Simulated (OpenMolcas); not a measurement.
**Run report: Pb³⁺, multiconfigurational calculation**

System: Pb³⁺.
Method: state-averaged CASSCF, active space 1 electron in the shells 6s 6p, basis ANO-RCC-VTZP, X2C scalar Hamiltonian, spin-orbit coupling by RASSI with atomic mean-field integrals (OpenMolcas).

## Input file
```
&GATEWAY
Coord
1

Pb 0.0 0.0 0.0
Basis=ANO-RCC-VTZP
Group=XYZ
NoMove
AngMom=0.0 0.0 0.0
AMFI
RX2C
&SEWARD
&RASSCF
FileOrb=start.orb
Symmetry=1
Spin=2
nActEl=1 0 0
Inactive=20 19
Ras2=1 3
CIRoot=1 1 1
SDav=1
CIMx=300
Iter=120 100
PrWF=0.3
OrbListing=Nothing
MaxOrb=0
Atom
>>> COPY $Project.JobIph JOB001
&RASSCF
FileOrb=start.orb
Symmetry=2
Spin=2
nActEl=1 0 0
Inactive=20 19
Ras2=1 3
CIRoot=3 3 1
SDav=3
CIMx=300
Iter=120 100
PrWF=0.3
OrbListing=Nothing
MaxOrb=0
Atom
>>> COPY $Project.JobIph JOB002
&RASSI
NrOfJobIphs=2 1 3
1
1 2 3
IphNames
JOB001
JOB002
EJob
SpinOrbit
DIPRint=1.0
SOCoupling=1000.0
Subsets=2
MEES
Property=10
'ANGMOM' 1 'ANGMOM' 2 'ANGMOM' 3 'MLTPL  1' 1 'MLTPL  1' 2 'MLTPL  1' 3
'AMFI' 1 'AMFI' 2 'AMFI' 3 'MLTPL  2' 6
SOProperty=3
'ANGMOM' 1 'ANGMOM' 2 'ANGMOM' 3
```

The file start.orb holds starting orbitals from an earlier step. A driver script formed the levels outside the program, from RASSI's spin-orbit matrix and the active-space energies, averaged over the components of each term or state.

Run as:
```bash
OMP_NUM_THREADS=1 MOLCAS_MEM=1689 MOLCAS_PROJECT=a pymolcas a.inp > a.log  # once for each step of the input, in one work folder
```

## Output (extracts)
```
--- SEWARD ---
Basis set label: PB.ANO-RCC...8S7P5D3F2G.

      Electronic valence basis set:
      ------------------
      Associated Effective Charge  82.000000 au
      Associated Actual Charge     82.000000 au
      Nuclear Model: Point charge

      Shell  nPrim  nBasis  Cartesian Spherical Contaminant
         s      25       8        X
         p      22       7        X
         d      16       5                 X
         f      12       3                 X
         g       4       2                 X
RX2C
                  Relativistic X2C integrals
                  Atomic mean-field integrals
--- RASSCF ---
Wave function specifications:
      -----------------------------

      Number of closed shell electrons          78
      Number of electrons in active shells       1
      Max number of holes in RAS1 space          0
      Max nr of electrons in RAS3 space          0
      Number of inactive orbitals               39
      Number of active orbitals                  4
      Number of secondary orbitals              50
      Spin quantum number                      0.5
      State symmetry                             1
Orbital specifications:
      -----------------------

      Symmetry species                           1   2
                                                ag  au
      Frozen orbitals                            0   0
      Inactive orbitals                         20  19
      Active orbitals                            1   3
      RAS1 orbitals                              0   0
      RAS2 orbitals                              1   3
      RAS3 orbitals                              0   0
      Secondary orbitals                        30  20
      Deleted orbitals                           0   0
      Number of basis functions                 51  42
      Number of CSFs                             1
      Number of root(s) required                 1
      Iter CI   SX   CI       RASSCF       Energy    max ROT     max BLB   max BLB  Level Ln srch  Step   QN
          iter iter root      energy       change     param      element    value   shift minimum  type update
 Nr of preliminary CI iterations:   1
 ###############################################################################
 ###############################################################################
 ###                                                                         ###
 ###                                                                         ###
 ###    WARNING: Problems in orbital optimization.                           ###
 ###                                                                         ###
 ###                                                                         ###
 ###############################################################################
 ###############################################################################
  Warning: In symmetry  2, orbital p=  20 has diagonal density matrix element D(p,p) close to zero. D(p,p)=  0.000000E+00
  Warning: In symmetry  2, orbital p=  21 has diagonal density matrix element D(p,p) close to zero. D(p,p)=  0.000000E+00
        ...
  Warning: In symmetry  2, orbital p=  20 has diagonal density matrix element D(p,p) close to zero. D(p,p)=  0.000000E+00
  Warning: In symmetry  2, orbital p=  21 has diagonal density matrix element D(p,p) close to zero. D(p,p)=  0.000000E+00
  Warning: In symmetry  2, orbital p=  22 has diagonal density matrix element D(p,p) close to zero. D(p,p)=  0.000000E+00
        4   1    1    1  -882.41859623   -3.64E-12   0.00E+00   21  23 1  6.30E-08   0.50   0.00    SX    NO
      Convergence after  4 iterations
        5   1    1    1  -882.41859623    1.82E-11   0.00E+00   21  23 1  6.30E-08   0.50   0.00    SX    NO
      Natural orbitals and occupation numbers for root  1
      sym 1:   1.000000
      sym 2:   0.000000   0.000000   0.000000
::    RASSCF root number  1 Total energy: -20882.41859623
--- RASSCF ---
Wave function specifications:
      -----------------------------

      Number of closed shell electrons          78
      Number of electrons in active shells       1
      Max number of holes in RAS1 space          0
      Max nr of electrons in RAS3 space          0
      Number of inactive orbitals               39
      Number of active orbitals                  4
      Number of secondary orbitals              50
      Spin quantum number                      0.5
      State symmetry                             2
Orbital specifications:
      -----------------------

      Symmetry species                           1   2
                                                ag  au
      Frozen orbitals                            0   0
      Inactive orbitals                         20  19
      Active orbitals                            1   3
      RAS1 orbitals                              0   0
      RAS2 orbitals                              1   3
      RAS3 orbitals                              0   0
      Secondary orbitals                        30  20
      Deleted orbitals                           0   0
      Number of basis functions                 51  42
      Number of CSFs                             3
      Number of root(s) required                 3
      Iter CI   SX   CI       RASSCF       Energy    max ROT     max BLB   max BLB  Level Ln srch  Step   QN
          iter iter root      energy       change     param      element    value   shift minimum  type update
 Nr of preliminary CI iterations:   1
 ###############################################################################
 ###############################################################################
 ###                                                                         ###
 ###                                                                         ###
 ###    WARNING: Problems in orbital optimization.                           ###
 ###                                                                         ###
 ###                                                                         ###
 ###############################################################################
 ###############################################################################
  Warning: In symmetry  1, orbital p=  21 has diagonal density matrix element D(p,p) close to zero. D(p,p)=  0.000000E+00
      Total energies have been shifted. Add               -20000.00 au
        ...
 ###############################################################################
 ###############################################################################
  Warning: In symmetry  1, orbital p=  21 has diagonal density matrix element D(p,p) close to zero. D(p,p)=  0.000000E+00
        4   1    1    0  -882.01438136    0.00E+00   0.00E+00   16  24 1 -2.45E-08   0.50   0.00    SX    NO
      Convergence after  4 iterations
        5   1    1    0  -882.01438136    3.64E-12   0.00E+00   16  24 1 -2.45E-08   0.50   0.00    SX    NO
      Natural orbitals and occupation numbers for root  1
      sym 1:   0.000000
      sym 2:   1.000000   0.000000   0.000000
      Natural orbitals and occupation numbers for root  2
      sym 1:   0.000000
      sym 2:   0.000000   1.000000   0.000000
      Natural orbitals and occupation numbers for root  3
      sym 1:   0.000000
      sym 2:   0.000000   0.000000   1.000000
::    RASSCF root number  1 Total energy: -20882.01438136
::    RASSCF root number  2 Total energy: -20882.01438136
::    RASSCF root number  3 Total energy: -20882.01438136
--- RASSI ---
SPIN-FREE ENERGIES:
  (Shifted by EMIN (a.u.) =     -20882.4185962296)

 SF State       Relative EMIN(au)   Rel lowest level(eV)    D:o, cm**(-1)      L_eff

     1             0.0000000000        0.0000000000              0.0000         0.0
     2             0.4042148659       10.9992468411          88714.9087         1.0
     3             0.4042148659       10.9992468411          88714.9087         1.0
     4             0.4042148659       10.9992468411          88714.9087         1.0
     Dipole printing threshold changed to   1.00000000E+00

++ Dipole transition strengths (spin-free states):
   -----------------------------------------------
     for osc. strength at least  1.00000000E+00

  ( Max oscillator strength is only   0.44380283677109278      )
--
Eigenvalues of complex Hamiltonian:
   -----------------------------------
  (Shifted by EMIN (a.u.) =     -20882.4185962296)

 SO State       Relative EMIN(au)   Rel lowest level(eV)    D:o, cm**(-1)     J-value

     1             0.0000000000        0.0000000000              0.0000         0.4
     2             0.0000000000        0.0000000000              0.0000         0.4
     3             0.3531575189        9.6099056529          77509.1163         0.4
     4             0.3531575189        9.6099056529          77509.1163         0.4
     5             0.4297435393       11.6939174351          94317.8049         1.4
     6             0.4297435393       11.6939174351          94317.8049         1.4
     7             0.4297435393       11.6939174351          94317.8049         0.8
     8             0.4297435393       11.6939174351          94317.8049         0.8
Weights of the five most important spin-orbit-free states for each spin-orbit state.

 SO State  Total energy (au)           Spin-free states, spin, and weights
 -------------------------------------------------------------------------------------------------------
    1         0.000000       1 0.5  1.0000    4 0.5  0.0000    3 0.5  0.0000    2 0.5  0.0000
    2         0.000000       1 0.5  1.0000    4 0.5  0.0000    3 0.5  0.0000    2 0.5  0.0000
    3         0.353158       4 0.5  0.3333    3 0.5  0.3333    2 0.5  0.3333    1 0.5  0.0000
    4         0.353158       4 0.5  0.3333    3 0.5  0.3333    2 0.5  0.3333    1 0.5  0.0000
    5         0.429744       4 0.5  0.6667    3 0.5  0.1667    2 0.5  0.1667    1 0.5  0.0000
    6         0.429744       4 0.5  0.6667    3 0.5  0.1667    2 0.5  0.1667    1 0.5  0.0000
    7         0.429744       3 0.5  0.5000    2 0.5  0.5000    4 0.5  0.0000    1 0.5  0.0000
    8         0.429744       3 0.5  0.5000    2 0.5  0.5000    4 0.5  0.0000    1 0.5  0.0000
 -------------------------------------------------------------------------------------------------------
```

## Spin-orbit levels, grouped by J and assigned

| Configuration | Level | E (eV) | LS purity (%) | Landé g |
| --- | --- | --- | --- | --- |
| 6s | ²S₁/₂ | 0 | 100 | 2.002 |
| 6p | ²P°₁/₂ | 9.610 | 100 | 0.666 |
| 6p | ²P°₃/₂ | 11.69 | 100 | 1.334 |

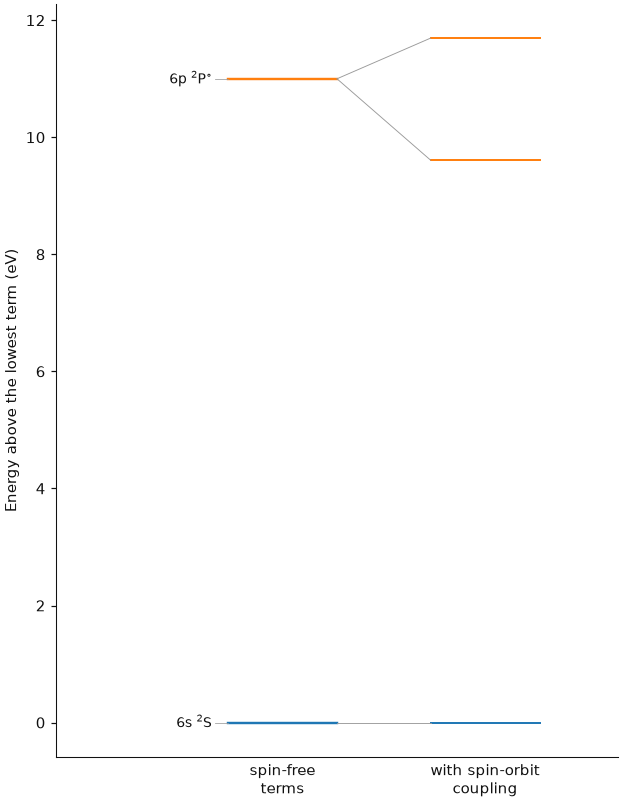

Fig. 1: Terms of Pb³⁺ without and with spin-orbit coupling; the J values are left off. 6s ²S (at 0) gives the one level J = 1/2; 6p ²P° (at 11.0 eV) splits over 2.08 eV into J = 1/2, 3/2 from the bottom up (normal). The ground level lies 0 below the lowest term.

## Key numbers

- outcome: converged
- lowest level: 6s ²S₁/₂
- first excited level: 6p ²P°₁/₂, 77,509 cm⁻¹
- energy of the lowest spin-free term: −20882.41860 hartree
- energy of the lowest spin-orbit level: −20882.41860 hartree
- largest spread among components of a term: 0.0 cm⁻¹
- hardware: 1 CPU thread, shared host
- wall time: 17 s

## Notes

Limits: spin-orbit splittings of 6p ions too small.
